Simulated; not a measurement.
# Al2O3 (R-3c):H_i (+1), local modes and isotope shifts

Which modes are local to H_i in Al2O3 (R-3c), and how do they shift with mass?

Method: plane-wave PAW DFT, r2SCAN; finite-displacement force constants among the atoms nearest to a defect, the others at rest.

## (1) The starting structure

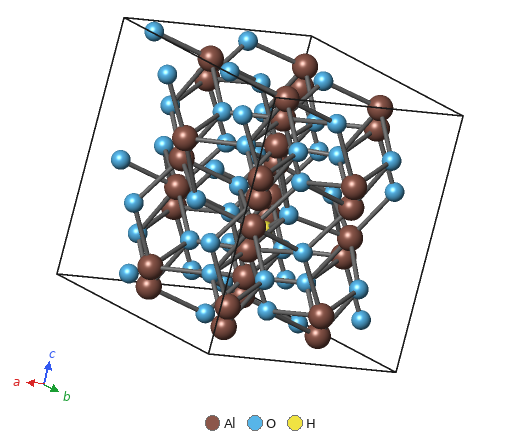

The cell as given, from a free direction (aluminium brown, oxygen blue, hydrogen yellow). Bonds to atoms that aren't drawn are left out.

The cell holds 81 atoms: 32 Al, 48 O and 1 H. Cell: a = 10.259 Å, b = 10.259 Å, c = 10.259 Å, α = 55.3°, β = 55.3°, γ = 55.3°. It derives from Al2O3 (space group R-3c). Nearest the centre at fractional (0.731, 0.199, 0.496): O49 at 1.04 Å, H81 at 1.44 Å, Al54 at 1.56 Å, Al41 at 1.73 Å, O80 at 1.82 Å, O58 at 1.85 Å, O46 at 2.25 Å, Al53 at 2.27 Å. The cell carries charge +1.

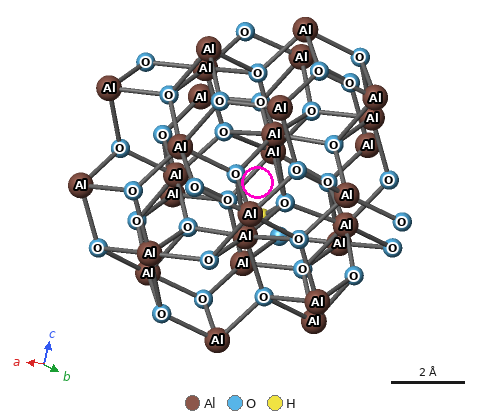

The atoms within 5 Å of the centre. A ring marks the centre wherever it is empty.

The cell's shortest repeat is 9.5 Å.

## (2) Vibrational modes, charge +1

Displacing only the atoms next to the defect is far cheaper than the whole cell and serves for modes that stay there; each atom costs up to six self-consistent solves.

The 6 atoms nearest to the defect's light atom are displaced in turn, the others stay at rest.

File phon.qp1/input.yaml:

```yaml
crystal:
  lattice:
    - [4.75873324, 2.74745592, 8.66319141]
    - [-4.75873324, 2.74745592, 8.66319141]
    - [0.0, -5.49491184, 8.66319141]
  atoms:
    - { symbol: Al, position: [0.32403018855, 0.32239608129, 0.32463401355] }
    - { symbol: Al, position: [0.41512172668, 0.43415348356, 0.42444640753] }
[... 1 atom line left out ...]
    - { symbol: Al, position: [0.18035843688, 0.17391196906, 0.17595448871] }
    - { symbol: O, position: [0.22275854165, 0.02786832739, 0.37663477278] }
[... 1 atom line left out ...]
    - { symbol: O, position: [0.03449421021, 0.37418957259, 0.22216576545] }
[... 3 atom lines left out ...]
    - { symbol: Al, position: [0.32517719766, 0.32351914264, 0.82381431616] }
[... 1 atom line left out ...]
    - { symbol: Al, position: [0.07549312797, 0.07284431037, 0.57587437696] }
[... 2 atom lines left out ...]
    - { symbol: O, position: [0.47452920104, 0.12407310198, 0.77623026075] }
[... 1 atom line left out ...]
    - { symbol: O, position: [0.37631176166, 0.22104140246, 0.53071736685] }
[... 1 atom line left out ...]
    - { symbol: O, position: [0.27946897948, 0.47119528912, 0.62533324815] }
[... 5 atom lines left out ...]
    - { symbol: O, position: [0.47155241805, 0.62516752495, 0.2796208875] }
[... 2 atom lines left out ...]
    - { symbol: O, position: [0.12520423652, 0.77800768384, 0.47378705293] }
[... 7 atom lines left out ...]
    - { symbol: O, position: [0.02849087672, 0.87460425479, 0.72316398511] }
[... 3 atom lines left out ...]
    - { symbol: Al, position: [0.83895825246, 0.33206455678, 0.31753348869] }
    - { symbol: Al, position: [0.92884934459, 0.42739339391, 0.42967745749] }
[... 1 atom line left out ...]
    - { symbol: Al, position: [0.67495597762, 0.17571889735, 0.17413428064] }
    - { symbol: O, position: [0.71688896057, 0.0372995031, 0.37891457752] }
    - { symbol: O, position: [0.97057986855, 0.12762349225, 0.28061797933] }
    - { symbol: O, position: [0.52801261145, 0.37481865579, 0.22302978929] }
    - { symbol: O, position: [0.87437113594, 0.22126442023, 0.03101999168] }
    - { symbol: O, position: [0.63177700578, 0.28502188753, 0.45202122029] }
    - { symbol: O, position: [0.78090144448, 0.47192509946, 0.12598669192] }
[... 2 atom lines left out ...]
    - { symbol: Al, position: [0.56534578198, 0.06075800117, 0.58993678628] }
    - { symbol: Al, position: [0.68185656072, 0.16885152254, 0.68343246268] }
    - { symbol: O, position: [0.72337104762, 0.02497706932, 0.87933994142] }
[... 1 atom line left out ...]
    - { symbol: O, position: [0.53217429604, 0.37173983017, 0.71697210875] }
    - { symbol: O, position: [0.87534836217, 0.2222379222, 0.52914400406] }
[... 1 atom line left out ...]
    - { symbol: O, position: [0.77912648864, 0.47106030466, 0.62722768607] }
[... 1 atom line left out ...]
    - { symbol: Al, position: [0.92749282592, 0.92632044562, 0.4280800158] }
[... 1 atom line left out ...]
    - { symbol: Al, position: [0.67628841602, 0.67686473526, 0.17684607637] }
    - { symbol: O, position: [0.72501965557, 0.52854555848, 0.37499995699] }
[... 5 atom lines left out ...]
    - { symbol: Al, position: [0.82577161133, 0.82133731644, 0.82682786748] }
[... 1 atom line left out ...]
    - { symbol: Al, position: [0.57499134953, 0.57289527358, 0.57499664521] }
[... 3 atom lines left out ...]
    - { symbol: O, position: [0.52703393616, 0.86760845415, 0.72916249745] }
[... 2 atom lines left out ...]
    - { symbol: O, position: [0.77580064522, 0.97435574758, 0.62665487645] }
    - { symbol: H, position: [0.67988694604, 0.22495253438, 0.3763407331] }
  host:
    repeats: [2, 2, 2]
    atoms:
      - { symbol: Al, position: [0.6480888, 0.6480888, 0.6480888] }
      - { symbol: Al, position: [0.8519112, 0.8519112, 0.8519112] }
      # ... 8 more atoms of the perfect host
total_charge: 1
basis:
  ecutwfc: 500
  xc_grid: 2
hamiltonian:
  xc: r2scan
kpoints:
  mp_grid: { grid: [1, 1, 1] }
scf:
  occupations: { method: fermi_dirac, width: 0.01 }
  max_iter: 80
output: {}
checkpoint:
  read: "../qp1.relax_smeared.run"
  write: "../phon.qp1.run"
  compress: false
  write_wavefunctions: false
  write_every: 100000
phonons:
  supercell: [1, 1, 1]
  displaced_sites: [40, 44, 46, 48, 52, 80]
```

Started as:

```console
$ dft run input.yaml --threads 4 --pin off --max-ram 7536MiB --backend cpu --events-out ev --progress --plain --runs-dir out
```

Numbers of over 12 decimals in the logs are rounded to 6 here.

What it wrote:

```text
[... repeated set-up lines and file paths are left out, and long positions are rounded to six places ...]
Warning: basis.xc_grid 2: finite-displacement phonons take 5 at the least, and a number is run as typed, so the frequencies can be off [figures from the program's tests cut]
Engine: dft, x86_64-unknown-linux-gnu
Pseudopotentials: kind: paw
Pseudopotential: Al, paw, valence charge 3, recommended cutoff 500 eV (meta_gga), Al.paw
Pseudopotential: O, paw, valence charge 6, recommended cutoff 500 eV (meta_gga), O.paw
Pseudopotential: H, paw, valence charge 1, recommended cutoff 500 eV (meta_gga), H.paw
Functional definition: r2SCAN
  parameter k0 = 0.174
  parameter k1 = 0.065
  parameter a1 = 4.9479
  exchange = r2scan_x(k0 = k0, k1 = k1, a1 = a1)
  correlation = r2scan_c
Crystal: 81 atoms, lattice volume = 679.597 Å³
Basis set: ecut = 500 eV, 17281 PW (Γ), exchange–correlation on 150×150×150 points (8 copies of the dense FFT grid, shifted against one another)
Bands: 273, of which v1, the nominal top of the filled ones, is band 192 counted from 1 (191 counted from 0)
Symmetry: 1 space group operations
k-points: 1
Non-local potential: Al, projectors of the file, l = 0: 2, l = 1: 2, l = 2: 1
Non-local potential: O, projectors of the file, l = 0: 2, l = 1: 2, l = 2: 1
Non-local potential: H, projectors of the file, l = 0: 2, l = 1: 1
PAW form: soft (Blöchl's): semilocal exchange-correlation on the pseudo side does not see the compensation charge
PAW frozen core: Al, regenerated for the run's functional (the file was generated under x = pbe(κ = 0.804, μ = 0.219515), c = pbe(β = 0.066725))
PAW frozen core: O, regenerated for the run's functional (the file was generated under x = pbe(κ = 0.804, μ = 0.219515), c = pbe(β = 0.066725))
PAW one-centre angular grid: Al, 302 points (default); XC on 160 Gauss nodes
PAW one-centre angular grid: O, 302 points (default); XC on 160 Gauss nodes
PAW one-centre angular grid: H, 302 points (default); XC on 160 Gauss nodes
Initial density: read from a saved state, or passed on in memory by an earlier SCF of this step, an earlier step, the calling program or the single point that the run made first
Initial wavefunctions: those read from a saved state, or passed on in memory by an earlier step or the calling program
Functional: x = r2scan, c = r2scan; τ floored in thin density (d = 2e-4 eV/Å³)
iter 1 solved again at ethr=3.55e-12 eV; its pass at ethr=3.10e-3 eV (dr2=1.36e-8 eV) is discarded
SCF iter   1: F=—  HF=-44749.603596 eV  |F-HF|=—  |Δ(HF+E_count)|=         —  Δρ=1.77e-6  dr2=1.36e-8  dr2_τ=1.12e-9  ethr=3.55e-12  ⟨swp⟩=2.0  Hψ=759  notcnv=0
preconditioner: auto → Resta (q_TF=auto, 2.481 Å⁻¹)  ε∞=3.2  [insulator: Δε(μ)=7.057 eV  Ē_g=18.944 eV  σ=0.010 eV  W_gap=1.00  n_scr=174 (ndim 8)  ℏωp=27.9 eV  f_vac=0.000  D(μ)=0.00/eV (n_scr^D=0)  ε∞_Penn≈3.2]
SCF iter   2: F=—  HF=-44749.603596 eV  |F-HF|=—  |Δ(HF+E_count)|=   1.97e-9  Δρ=1.04e-6  dr2=5.07e-9  dr2_τ=4.41e-10  ethr=3.54e-12  ⟨swp⟩=1.0  Hψ=273  notcnv=0
SCF iter   3: F=—  HF=-44749.603596 eV  |F-HF|=—  |Δ(HF+E_count)|=   1.62e-9  Δρ=1.01e-7  dr2=5.50e-11  dr2_τ=1.87e-10  ethr=1.00e-12  ⟨swp⟩=4.0  Hψ=1054  notcnv=0
SCF iter   4: F=-44749.603596 eV  HF=-44749.603596 eV  |F-HF|=1.46e-11  |Δ(HF+E_count)|=  1.16e-10  Δρ=5.69e-8  dr2=1.54e-11  dr2_τ=4.81e-12  ethr=1.00e-12  ⟨swp⟩=4.0  Hψ=781  notcnv=0
SCF 1 converged in 4 iterations: F = -44749.603596 eV  dr2 = 1.54e-11
[...]
SCF 2 converged in 2 iterations: F = -44749.603596 eV  dr2 = 6.24e-13
[...]
SCF 3 converged in 8 iterations: F = -44749.603536 eV  dr2 = 3.15e-13
[...]
SCF 4 converged in 5 iterations: F = -44749.603537 eV  dr2 = 1.26e-12
[...]
SCF 5 converged in 8 iterations: F = -44749.603535 eV  dr2 = 2.88e-13
[...]
SCF 6 converged in 5 iterations: F = -44749.603536 eV  dr2 = 1.11e-12
[...]
SCF 7 converged in 8 iterations: F = -44749.603540 eV  dr2 = 2.35e-13
[...]
SCF 8 converged in 4 iterations: F = -44749.603544 eV  dr2 = 3.31e-12
[...]
SCF 9 converged in 8 iterations: F = -44749.603530 eV  dr2 = 6.97e-13
[...]
SCF 10 converged in 3 iterations: F = -44749.603532 eV  dr2 = 5.93e-12
[...]
SCF 11 converged in 8 iterations: F = -44749.603511 eV  dr2 = 1.59e-12
[...]
SCF 12 converged in 4 iterations: F = -44749.603504 eV  dr2 = 1.58e-12
[...]
SCF 13 converged in 8 iterations: F = -44749.603544 eV  dr2 = 8.04e-13
[...]
SCF 14 converged in 3 iterations: F = -44749.603535 eV  dr2 = 3.31e-12
[...]
SCF 34 converged in 3 iterations: F = -44749.603523 eV  dr2 = 4.74e-12
[...]
SCF 35 converged in 8 iterations: F = -44749.603529 eV  dr2 = 7.39e-13
[...]
SCF 36 converged in 3 iterations: F = -44749.603529 eV  dr2 = 4.36e-12
[...]
SCF 37 converged in 8 iterations: F = -44749.603514 eV  dr2 = 1.04e-12
[...]
SCF 38 converged in 3 iterations: F = -44749.603518 eV  dr2 = 3.11e-12
SCF converged after 2 iterations
Free energy (F): -44749.603596 eV
Harris-Foulkes:  -44749.603596 eV  (|F-HF|=7.28e-12)
Internal energy: -44749.603596 eV  (E = F + TS)
E sigma→0 (E₀):  -44749.603596 eV
Fermi energy:    10.916160 eV
--- Per-component energies (eV) ---
  E_band       = 272.086470
  E_kinetic    = 9548.456748
  E_local      = -15904.526691  (includes V_loc(G=0)·N_el)
  E_nonlocal   = 2547.303763
  E_hartree    = 5931.618618
  E_xc         = -4811.871966
  E_vxc        = -6232.531693  (∫ρ·V_xc dr)
  E_paw        = -22853.887727  (= ΣΔE_a)
  E_vpaw       = -1927.678411  (= ΣTr[D̂ρ^β])
  E_aug_tail   = 0.049188  (compensation charges beyond the density's cutoff)
  E_vtau       = 377.776326  (kinetic-family band-sum trace: ∫τ·v_τ [+ j·A + Jᵃ·Aᵃ] dr)
  E_ewald      = -19203.288906
  E_core_change = -3.456621  (= ΣΔE_core)
  E_smearing   = -0.000000  (= −TS)
  E_closure    = 0.000000  (closes the sum)
  E_deformation_potential = 18.773514  (in the stress; not in F)
  Σ components = -44749.603596   (vs F -44749.603596, Δ=0.00e0)
--- Forces (eV/Å), atoms counted from 1 ---
  atom   1  Al     0.00021113     0.00020349     0.00060552
  atom   2  Al     0.00074770     0.00034817     0.00120917
  [... 13 atoms left out ...]
  atom  16  O      0.00005211    -0.00041723    -0.00049349
  [... 24 atoms left out ...]
  atom  41  Al     0.00039712     0.00007035    -0.00068924
  [... 4 atoms left out ...]
  atom  46  O      0.00032968     0.00009320    -0.00011129
  [... 2 atoms left out ...]
  atom  49  O      0.00288216    -0.00114115    -0.00119404
  [... 3 atoms left out ...]
  atom  53  Al    -0.00049339     0.00138395     0.00179245
  atom  54  Al    -0.00104263     0.00149208    -0.00197544
  [... 3 atoms left out ...]
  atom  58  O      0.00015662     0.00039452     0.00060079
  [... 3 atoms left out ...]
  atom  62  Al    -0.00063735     0.00031218     0.00104275
  [... 17 atoms left out ...]
  atom  80  O      0.00043680    -0.00013788    -0.00001644
  atom  81  H     -0.00179677    -0.00028214     0.00190456
  max |Σ_I F_I| component: 8.61e-4 eV/Å
--- Band table (eV) ---
  k-point 0: bands = ["-13.7607", "-12.6767", "-11.8550", "-11.7781", [... 265 left out ...] "21.5557", "21.5905", "21.6513", "21.6584"]
--- Phonons: 36 displaced members + reference (amplitude 0.0025 Å, Σ member SCF iterations 211) ---
  symmetry images taken by strict's conditions (phonons.symmetry_images: auto; settled by no image being taken that strict refuses)
  force constants formed among 6 of 81 sites (Al 40, O 44, O 46, O 48, Al 52, H 80); the other 75 at rest. The modes move the named sites alone.
  the frequencies, the zero-point energy and the sums are of the block with the acoustic sum rule laid on its rows. Row sums over every site: 1.8e-2 eV/Å² at the most
  transpose residual: 4.2e-4 eV/Å²
  largest component of a force at the reference: 2.9e-3 eV/Å on a named site, 2.0e-3 eV/Å on a site at rest
  frequencies among the named sites at Γ of the cell (cm⁻¹): 358.51 388.16 401.71 405.89 441.84 459.29 465.78 478.16 482.79 499.41 540.80 564.35 605.47 639.18 659.95 932.70 1292.03 3182.71
  unstable modes among the named sites: 0
  frequencies as built, with no sum rule (cm⁻¹): 358.73 388.31 401.91 406.10 441.97 459.36 465.84 478.22 482.76 499.32 540.90 564.40 605.48 639.19 659.90 932.56 1291.71 3182.68
  zero-point energy: 0.793421 eV/cell   skipped modes (ω ≤ 0): 0
  not written: the harmonic force-constant file, the file of eigenvectors (these modes' are written with the force constants), the density of states and the dispersion, which are of every site
```

It took 3.1 min on 4 threads of AMD EPYC 7R13 (Zen 3), shared host; peak memory 1.4 GiB; 12 min of CPU time.

Frequencies (cm⁻¹): 359, 388, 402, 406, 442, 459, 466, 478, 483, 499, 541, 564, 605, 639, 660, 933, 1292, 3183.

The highest modes, neighbours within 0.3 cm⁻¹ together, with the atoms that hold the largest share of the mass-weighted motion:

```
mode (cm⁻¹)  modes  mostly on  share
       3183      1        H81   0.94
       1292      1        H81   0.96
        933      1        H81   0.82
        660      1  2 O atoms   0.90
        639      1  2 O atoms   0.90
        605      1  3 O atoms   0.54
        564      1        O47   0.89
        541      1        O45   0.72
        499      1  3 O atoms   0.83
        483      1  2 O atoms   0.58
        478      1       Al41   0.84
        466      1       Al41   0.69
```

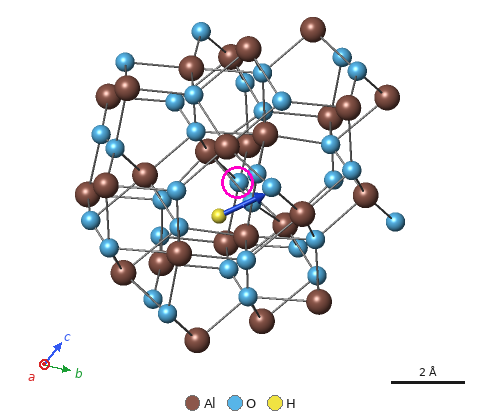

Displacements in the mode at 3183 cm⁻¹; arrows are exaggerated. A ring marks the centre wherever it is empty.

The same force constants with one atom's mass changed (harmonic; one of equivalent atoms and modes; a selection: the three modes with most weight on each atom were tried, and rows pass where the shift fits the atom's share). 0.113 u is the muon, whose zero-point motion makes the harmonic value poor.

```
atom  mass (u)  new mass (u)  mode (cm⁻¹)  with the new mass (cm⁻¹)  old over new
 H81     1.008         0.113         3183                      9244         0.344
 H81     1.008         0.113         1292                      3794         0.341
 H81     1.008         2.014         3183                      2317         1.373
 H81     1.008         2.014         1292                       934         1.383
 H81     1.008         2.014          933                       732         1.275
 H81     1.008         3.016         3183                      1947         1.635
 H81     1.008         3.016         1292                       786         1.645
 O45    15.999        17.999          660                       648         1.018
 O45    15.999        17.999          541                       518         1.044
 O49    15.999        17.999          499                       485         1.029
 O45    15.999        17.999          442                       434         1.019
 O49    15.999        17.999          358                       347         1.034
```

## (3) Results

```yaml
atoms_displaced: 6
highest_modes: 3183, 1292, 933, 660 cm⁻¹
highest_mode_lies_on: H81, share 0.94
```

What this shows: The highest mode among the displaced atoms lies at 3183 cm⁻¹, with a share of 0.94 on H81. More than 3 % above the host's highest zone-centre mode (886 cm⁻¹, from a linear-response run of the host's unit cell, which may be at another functional or a lower cutoff, so it is good to some per cent) lie 3183 cm⁻¹ (H81), 1292 cm⁻¹ (H81), 933 cm⁻¹ (H81). A mode above the host's spectrum can't spread into the crystal, and holding atoms can only lower the highest mode, so that one is local unless the host has higher modes off the zone centre. In the relaxed cell the nearest neighbours of H81 are O49 at 0.99 Å, O45 at 1.72 Å and Al53 at 2.03 Å. Deuterium moves the 3183 cm⁻¹ mode to 2317 cm⁻¹, a ratio of 1.373 against √2 = 1.414 for a hydrogen on a fixed wall. These values are harmonic: anharmonicity lowers a free stretch of hydrogen by some per cent, and for hydrogen in a short hydrogen bond or a bridge it is much larger. Limits: harmonic modes at zero temperature, the far atoms held, one cell of 81 atoms sampled at the zone centre, and r2SCAN's own bond lengths, which move frequencies by a few per cent. The run warns that the grid of the exchange–correlation energy is coarse for finite displacements.

[Logs are printed without paths, hosts, clocks, repeated set-up lines and the standing remarks that a program may print on its own settings, such as how far it seeks lower states.]

[Hosts, paths, dates, database ids (printed as entryN), source tags and the programs' standing remarks are cut or masked in the printed files.]

[For some hosts the program warned that the k-mesh of the response run may be too coarse for force constants and the static dielectric constant; such warnings are not shown here.]
